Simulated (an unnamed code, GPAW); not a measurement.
# SnPbO2 (model structure): what the settings do to the optical spectrum

Aim: to see which settings the spectrum of SnPbO2 (model structure) depends on. The structure is a model built here, which may or may not match a known phase. The cell is first relaxed with the unnamed code.

Program: GPAW 26.7.0. Level of theory: DFT, PBE, plane-wave PAW (GPAW data sets), scalar-relativistic, RPA, optical limit. Results are calculated unless marked as measured.

## (1) The starting structure

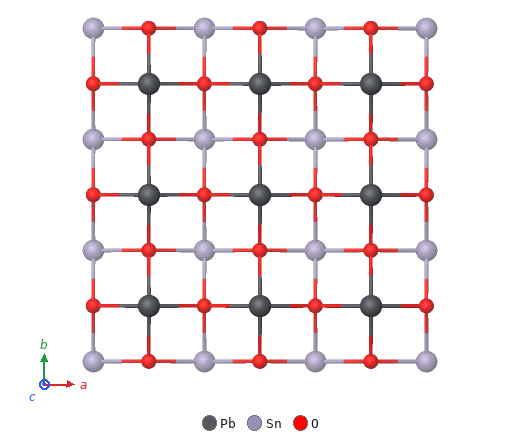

Start, viewed from above; lead dark grey, tin purple, oxygen red. 3×3×1 cells are drawn. Some periodic images of atoms are drawn too.

The cell holds 4 atoms: 1 Pb, 1 Sn and 2 O. Its edges and angles: a = 3.931 Å, b = 3.931 Å, c = 28.527 Å, α = 90.0°, β = 90.0°, γ = 90.0°. The Sn of the upper face replaced by Pb in a single layer of SnO. Vacuum lies along c. The height across the vacuum is the one that the program set for its solve, not the one typed.

## (2) Relaxation

The structure was built or cut out here, so it is relaxed before any spectrum is computed.

This step: DFT, PBE, plane-wave PAW, default files, scalar-relativistic, relaxation (unnamed code).

Contents of input.yaml:

```yaml
crystal:
  lattice:
    - [3.9306875425, 0.0, 0.0]
    - [-0.00126937, 3.9306873375, 0.0]
    - [0.0, 0.0, 18.32770384]
  atoms:
    - { symbol: Pb, position: [0.5, 0.5, 0.5644781] }
    - { symbol: Sn, position: [0.0, 0.0, 0.4355219] }
    - { symbol: O, position: [0.498491, 0.001509, 0.5] }
    - { symbol: O, position: [0.998491, 0.501509, 0.5] }
  periodic: [true, true, false]
kpoints:
  mp_grid: { grid: [6, 6, 1] }
scf:
  occupations: { method: fermi_dirac, width: 0.05 }
hamiltonian:
  xc: pbe
output:
  forces: true
  stress: true
relax:
  f_tol: 0.02
  max_steps: 50
  cell: {}
```

Run with:

```bash
> dft run input.yaml --threads 1 --pin off --max-ram 4096MiB --backend cpu --events-out ev --progress --plain --runs-dir out
```

Numbers of over 12 decimals in the logs are rounded to 6 here.

Output:

```text
[...]
cell:  # Å, volume = 443.3759 Å³
    - [3.942380, 0.000736988, 0]
    - [-0.000536158, 3.942380, 0]
    - [0, 0, 28.526942]
  atoms:
    - { symbol: Pb, position: [0.499233, 0.500767, 0.363871] }
    - { symbol: Sn, position: [-0.000730823, 0.000730823, 0.280448] }
    - { symbol: O, position: [0.499231, 0.000751203, 0.320310] }
    - { symbol: O, position: [0.999249, 0.500769, 0.320310] }
[key lines of the parts left out:]
SCF converged after 7 iterations
Free energy (F): -19065.142051 eV
Fermi energy:    -3.629785 eV
P = ½ c Tr σ = 0.0124 N/m
```

Run time: 72 s. Hardware: 1 thread of Arm Neoverse V1, shared host; peak memory 0.53 GiB.

With the open boundary the program solves in a cell lengthened to 28.5 Å along the normal; volumes below are of that cell.

Step by step:

```
step  energy less that of the first step (eV)  largest force component (eV/Å)  volume (Å³)
   1                                   0.0000                          0.8983       440.75
   2                                  -0.0217                          0.6277       441.95
   3                                  -0.0371                          0.0929       443.89
   4                                  -0.0376                          0.0649       443.08
   5                                  -0.0377                          0.0011       443.38
  6*                                  -0.0388                          0.0015       443.38
```

Relaxation steps marked * repeat the geometry before them on a plane-wave basis chosen anew for their cell, so energy and pressure can jump there.

The run keeps the 2 symmetry operations that it works with, so distortions that break them were not tested.

```
cell as run  before  after  change
      a (Å)   3.931  3.942  +0.3 %
      b (Å)   3.931  3.942  +0.3 %
      γ (°)   90.02  90.00  -0.0 %
```

The atoms that moved most (Å, along periodic axes as changes of fractional coordinates times the final cell, across vacuum about the mean position):

```
atom      dx      dy      dz  length
 Pb1  -0.003   0.003   0.035   0.035
  O4   0.003  -0.003  -0.026   0.027
  O3   0.003  -0.003  -0.026   0.027
 Sn2  -0.003   0.003   0.018   0.019
```

The relaxed structure:

```xyz
4
Lattice="3.9424 0.0007 0.0000 -0.0005 3.9424 0.0000 0.0000 0.0000 28.5269" Properties=species:S:1:pos:R:3
Pb    1.9679    1.9746   10.3801
Sn   -0.0029    0.0029    8.0003
O     1.9682    0.0033    9.1375
O     3.9391    1.9750    9.1375
```

The relaxation ends with a largest force component of 0.0015 eV/Å.

## (3) Ground state

The self-consistent density comes first; it also tells whether there is a gap, which decides the occupations and the need for a Drude term.

This step: DFT, PBE, plane-wave PAW (GPAW data sets), scalar-relativistic, ground state (GPAW 26.7.0).

The cell differs from the one that the last finished run ended in (c 28.527 → 18.328 Å).

Contents of gs.py:

```python
from ase import Atoms
from ase.dft.bandgap import bandgap
from gpaw import GPAW, PW, FermiDirac

atoms = Atoms(['Pb', 'Sn', 'O', 'O'],
              cell=[[3.942379611579, 0.000636572900, 0.000000000000],
                    [-0.000636572900, 3.942379611579, 0.000000000000],
                    [0.000000000000, 0.000000000000, 18.327703840000]],
              scaled_positions=[[0.499232785900, 0.500767214100, 0.564924181300],
                                [0.999232785900, 0.000767214100, 0.435075818700],
                                [0.499232785900, 0.000767214100, 0.497122015900],
                                [0.999232785900, 0.500767214100, 0.497122015900]],
              pbc=[True, True, False])
atoms.calc = GPAW(mode=PW(400), xc='PBE', kpts={'size': (6, 6, 1), 'gamma': True},
                  occupations=FermiDirac(0.05), maxiter=150, txt='gs.txt')
print('energy (eV)', atoms.get_potential_energy())
print('Fermi level (eV)', atoms.calc.get_fermi_level())
print('valence electrons', atoms.calc.get_number_of_electrons())
print('gap (eV)', bandgap(atoms.calc, output=None)[0])
print('direct gap (eV)', bandgap(atoms.calc, direct=True, output=None)[0])
atoms.calc.write('gs.gpw')
```

Run with:

```bash
> OMP_NUM_THREADS=1 python gs.py
```

Output:

```text
__  _  _
 | _ |_)|_||  |
 |__||  | ||/\| - 26.7.0

Versions:
  Python: 3.12.14
  ASE:    3.29.0
  Numpy:  2.5.5
  Scipy:  1.18.1
  Libxc:  7.0.0

Input parameters:
  mode=PW(ecut=400.0),
  kpts=MonkhorstPack(size=(6, 6, 1), gamma=True),
  maxiter=150,
  occupations=Occupations(name='fermi-dirac', width=0.05, fixmagmom=False),
  xc=XC(name='PBE')

Diagonalizing LCAO Hamiltonian
Converting LCAO to pw mode

         Pb
[...]
|         24 |         3.326 |     0.000 |
|         25 |         3.326 |     0.000 |

Gap: 2.458 eV
Transition (v -> c):
  (s=0, k=1, n=19, [0.17, -0.17, 0.00]) -> (s=0, k=0, n=20, [0.00, 0.00, 0.00])
Direct/indirect transitions are different
Direct gap: 2.495 eV
Transition at: (s=0, k=0, n=19, [0.00, 0.00, 0.00])
vacuum-level: 2.745  # V

--- standard output ---
energy (eV) -19.083164
Fermi level (eV) -1.035293
valence electrons 40.0
gap (eV) 2.458011
direct gap (eV) 2.494636
[key lines of the parts left out:]
Converged in 11 steps
Free energy:     -19.083164
dipole moment: (24.356274, -24.348397, 0.148154)  # |e|*Ang
```

Numbers from this step:

```
energy                 : -19.08 eV
Fermi energy           : -1.035 eV
gap on the k-mesh      : 2.458 eV
direct gap on the mesh : 2.495 eV
electrons              : 40
```

There is a gap, 2.46 eV on this mesh (points off the mesh can give less), so no carriers' term is needed.

## (4) Bands for the response

The response needs many more empty bands than the density does.

This step: DFT, PBE, plane-wave PAW (GPAW data sets), scalar-relativistic, bands at fixed density (GPAW 26.7.0).

Contents of nscf.py:

```python
from ase.dft.bandgap import bandgap
from gpaw import GPAW, FermiDirac

calc = GPAW('gs.gpw').fixed_density(kpts={'size': (16, 16, 1), 'gamma': True}, nbands=73, convergence={'bands': 67},
                                    occupations=FermiDirac(0.001), txt='nscf.txt')
print('gap (eV)', bandgap(calc, output=None)[0])
print('direct gap (eV)', bandgap(calc, direct=True, output=None)[0])
print('top band over the Fermi level (eV)', min(calc.get_eigenvalues(kpt=k)[66] for k in range(len(calc.get_ibz_k_points()))) - calc.get_fermi_level())
calc.write('full.gpw', mode='all')
```

Run with:

```bash
> OMP_NUM_THREADS=1 python nscf.py
```

Output:

```text
Diagonalizing LCAO Hamiltonian
Converting LCAO to pw mode
convergence criteria:
- Maximum integral of absolute [eigenst]ate change: 4e-08 eV^2 / valence electron
maximum number of iterations: 150

SCF iterations
|iter     |      energy | eigst |  dens |
|iter:   1||             | +3.37 |       |
|iter:   2||             | +2.08 |       |
|iter:   3||             | +1.27 |       |
[...]
|iter:  26||             | -7.07 |       |
|iter:  27||             | -7.29 |       |
|iter:  28||             | -7.57c|       |
SCF steps: 28
  __  _  _
 | _ |_)|_||  |
 |__||  | ||/\| - 26.7.0

Versions:
  Python: 3.12.14
  ASE:    3.29.0
  Numpy:  2.5.5
  Scipy:  1.18.1
  Libxc:  7.0.0

Input parameters:
  mode=PW(ecut=400.0),
  convergence={'bands': 67},
  gpts=array([20, 20, 90]),
  kpts=MonkhorstPack(size=(16, 16, 1), gamma=True),
  maxiter=150,
  nbands=73,
  occupations=Occupations(name='fermi-dirac', width=0.001, fixmagmom=False),
  parallel={},
  xc=XC(name='PBE')

--- standard output ---
gap (eV) 2.456525
direct gap (eV) 2.494636
top band over the Fermi level (eV) 17.184576
```

This step gave:

- gap on the k-mesh: 2.457 eV

## (5) Dielectric function, RPA

Transitions between filled and empty bands, summed over the zone, give the optical response, so mesh, band count and broadening shape it.

The induced potential is part of this response.

This step: DFT, PBE, plane-wave PAW (GPAW data sets), scalar-relativistic, RPA, optical limit (GPAW 26.7.0).

Contents of df.py:

```python
from gpaw.response.df import DielectricFunction

df = DielectricFunction('full.gpw', frequencies={'type': 'nonlinear', 'domega0': 0.03, 'omega2': 8},
                        ecut=50,
                        eta=0.1,
                        nbands=67,
                        truncation='2D',
                        txt='df.txt')
for direction in ['x', 'y', 'z']:
    df.get_polarizability(xc='RPA', direction=direction, filename=f'df_{direction}.csv')
```

Run with:

```bash
> OMP_NUM_THREADS=1 python df.py
```

Output:

```text
Using integrator: PointIntegrator
NonLinearFrequencyDescriptor(from 0.000 to 41.700 eV, 441 points)
Nonperiodic BCs:  [False False  True]
Using integrator: PointIntegrator
NonLinearFrequencyDescriptor(from 0.000 to 41.700 eV, 441 points)
Nonperiodic BCs:  [False False  True]

Calculating chi0 body with:
    Ground state adapter containing:
    Number of spins: 1
    Number of kpoints: 256
    Number of irreducible kpoints: 73
    Number of completely occupied states: 20
    Number of partially occupied states: 20

    Linear response parametrization:
    q_c: [0.0, 0.0, 0.0]
[...]
Calculating chi0 optical extensions with:
    Ground state adapter containing:
    Number of spins: 1
    Number of kpoints: 256
    Number of irreducible kpoints: 73
    Number of completely occupied states: 20
    Number of partially occupied states: 20

    Linear response parametrization:
    Number of frequency points: 441
    Planewave cutoff: 50.0
    Number of bands: 67
    Number of planewaves: 233
    Broadening (eta): 0.1
Integrating chi0 head and wings.

Symmetries of q_c:
    Direct symmetries (Uq -> q): 2
    Indirect symmetries (TUq -> q): 2
In total 4 allowed symmetries.

73 groups of equivalent kpoints. 71.484375% reduction.

Integral kind: spectral function wings
```

This step gave:

- static polarisability along x: 1.733 Å
- strongest absorbance peak: 7.518 eV
- peak absorbance: 10.83 %

The absorbance of the free sheet, E ∥ x or y has structure finer than the step of the table below, so its rows give means over 1 eV, whole bins alone (the curve runs from 0 to 17.2 eV). Peaks (eV: height): 4.1: 10.4, 5.2: 8.03, 5.9: 8.81, 7.5: 10.8, 9.2: 6.26, 15.3: 5.45.

Values under the direct gap are tails of Lorentzian lines. Table of absorbance of the free sheet, E ∥ x or y by photon energy; means over each step:

```
photon energy (eV)  absorbance of the free sheet, E ∥ x or y (%)
                 1                                       0.00966
                 2                                        0.0558
                 3                                         0.658
                 4                                          6.64
                 5                                          7.00
                 6                                          7.52
                 7                                          8.42
                 8                                          7.78
                 9                                          5.72
                10                                          5.00
                11                                          4.30
                12                                          3.52
                13                                          3.03
                14                                          3.68
                15                                          4.95
                16                                          4.23
```

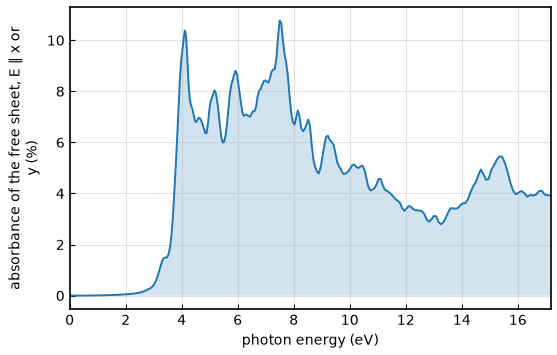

Absorbance of the free sheet, E ∥ x or y against photon energy.

## (6) Scissors of 1 eV

The gap is opened by hand; the transitions move up and the static response falls.

df.py: that of step 5 with these lines changed.

```diff
@@ -7,4 +7,5 @@
                         truncation='2D',
+                        eshift=1,
                         txt='df.txt')
-for direction in ['x', 'y', 'z']:
+for direction in ['x']:
     df.get_polarizability(xc='RPA', direction=direction, filename=f'df_{direction}.csv')
```

Run with:

```bash
> OMP_NUM_THREADS=1 python df.py
```

Output:

```text
Using integrator: PointIntegrator
NonLinearFrequencyDescriptor(from 0.000 to 41.700 eV, 441 points)
Nonperiodic BCs:  [False False  True]
Using integrator: PointIntegrator
NonLinearFrequencyDescriptor(from 0.000 to 41.700 eV, 441 points)
Nonperiodic BCs:  [False False  True]

Calculating chi0 body with:
    Ground state adapter containing:
    Number of spins: 1
    Number of kpoints: 256
    Number of irreducible kpoints: 73
    Number of completely occupied states: 20
    Number of partially occupied states: 20

    Linear response parametrization:
    q_c: [0.0, 0.0, 0.0]
[...]
Calculating chi0 optical extensions with:
    Ground state adapter containing:
    Number of spins: 1
    Number of kpoints: 256
    Number of irreducible kpoints: 73
    Number of completely occupied states: 20
    Number of partially occupied states: 20

    Linear response parametrization:
    Number of frequency points: 441
    Planewave cutoff: 50.0
    Number of bands: 67
    Number of planewaves: 233
    Broadening (eta): 0.1
Integrating chi0 head and wings.

Symmetries of q_c:
    Direct symmetries (Uq -> q): 2
    Indirect symmetries (TUq -> q): 2
In total 4 allowed symmetries.

73 groups of equivalent kpoints. 71.484375% reduction.

Integral kind: spectral function wings
```

Read-outs, printed or worked out from the files:

* static polarisability along x: 1.492 Å
* strongest absorbance peak: 5.115 eV
* peak absorbance: 12.62 %

The absorbance of the free sheet has structure finer than the step of the table below, so its rows give means over 1 eV, whole bins alone (the curve runs from 0 to 17.2 eV). Peaks (eV: height): base run 4.1: 10.4, 5.2: 8.03, 5.9: 8.81, 7.5: 10.8, 9.2: 6.26, 15.3: 5.45; scissors of 1 eV 5.1: 12.6, 6.2: 9.51, 6.9: 10.2, 8.5: 12.2, 10.2: 6.93, 16.3: 5.80.

The runs together. The absorbance of the free sheet by photon energy; means over each step:

```
photon energy (eV)  base run (%)  scissors of 1 eV (%)
                 1       0.00966               0.00516
                 2        0.0558                0.0242
                 3         0.658                0.0886
                 4          6.64                 0.872
                 5          7.00                  8.15
                 6          7.52                  8.35
                 7          8.42                  8.74
                 8          7.78                  9.57
                 9          5.72                  8.77
                10          5.00                  6.36
                11          4.30                  5.54
                12          3.52                  4.74
                13          3.03                  3.85
                14          3.68                  3.31
                15          4.95                  3.97
                16          4.23                  5.31
```

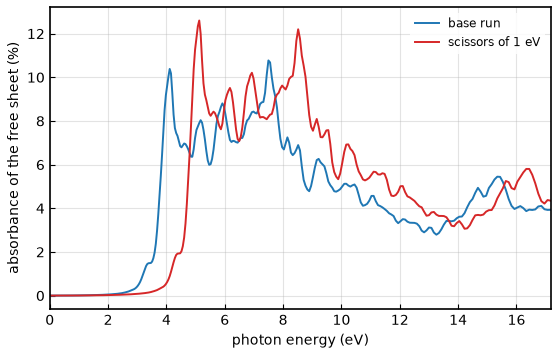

Absorbance of the free sheet against photon energy.

The static polarisability goes from 1.73 to 1.49 Å and the strongest peak, at 7.52 eV before, now lies at 5.12 eV.

## (7) Fewer bands

Transitions reach only as high as the empty bands summed, and the bands left out also lower the static response.

df.py: that of step 6 with these lines changed.

```diff
@@ -5,5 +5,4 @@
                         eta=0.1,
-                        nbands=67,
+                        nbands=35,
                         truncation='2D',
-                        eshift=1,
                         txt='df.txt')
```

Run with:

```bash
> OMP_NUM_THREADS=1 python df.py
```

Output:

```text
Using integrator: PointIntegrator
NonLinearFrequencyDescriptor(from 0.000 to 31.274 eV, 399 points)
Nonperiodic BCs:  [False False  True]
Using integrator: PointIntegrator
NonLinearFrequencyDescriptor(from 0.000 to 31.274 eV, 399 points)
Nonperiodic BCs:  [False False  True]

Calculating chi0 body with:
    Ground state adapter containing:
    Number of spins: 1
    Number of kpoints: 256
    Number of irreducible kpoints: 73
    Number of completely occupied states: 20
    Number of partially occupied states: 20

    Linear response parametrization:
    q_c: [0.0, 0.0, 0.0]
[...]
Calculating chi0 optical extensions with:
    Ground state adapter containing:
    Number of spins: 1
    Number of kpoints: 256
    Number of irreducible kpoints: 73
    Number of completely occupied states: 20
    Number of partially occupied states: 20

    Linear response parametrization:
    Number of frequency points: 399
    Planewave cutoff: 50.0
    Number of bands: 35
    Number of planewaves: 233
    Broadening (eta): 0.1
Integrating chi0 head and wings.

Symmetries of q_c:
    Direct symmetries (Uq -> q): 2
    Indirect symmetries (TUq -> q): 2
In total 4 allowed symmetries.

73 groups of equivalent kpoints. 71.484375% reduction.

Integral kind: spectral function wings
```

This step gave:

- static polarisability along x: 1.635 Å
- strongest absorbance peak: 4.122 eV
- peak absorbance: 10.30 %

The runs together. Table of absorbance of the free sheet by photon energy; read off at these points:

```
photon energy (eV)  base run (%)  fewer bands (%)
               0.0             0                0
               1.0       0.00851          0.00841
               2.0        0.0494           0.0488
               3.0         0.421            0.415
               4.0          9.37             9.18
               5.0          7.36             7.36
               5.2          7.97             7.99
               6.0          8.46                -
               7.0          8.41                -
               7.5          10.8                -
               8.0          6.74                -
               9.0          5.28                -
               9.2          6.25                -
              10.0          4.95                -
              11.0          4.48                -
              12.0          3.38                -
              13.0          3.12                -
              14.0          3.58                -
              15.0          4.72                -
              16.0          4.01                -
              17.0          3.94                -
```

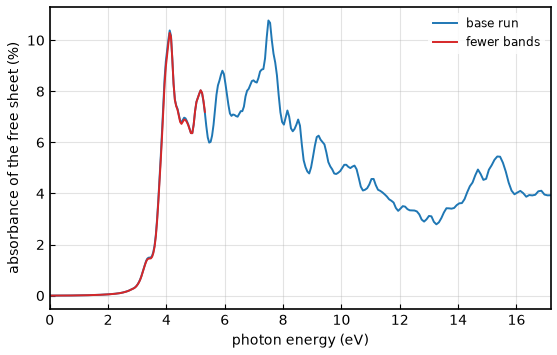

Absorbance of the free sheet against photon energy.

The static polarisability goes from 1.73 to 1.64 Å.

(Continued in part 2 of 2.)

[Machine, clock and banner lines and Python warnings are left out of the logs.]

[Logs are printed without paths, hosts, clocks, repeated set-up lines and the standing remarks that a program may print on its own settings, such as how far it seeks lower states.]

[Hosts, paths, dates, database ids (printed as entryN), source tags and the programs' standing remarks are cut or masked in the printed files.]
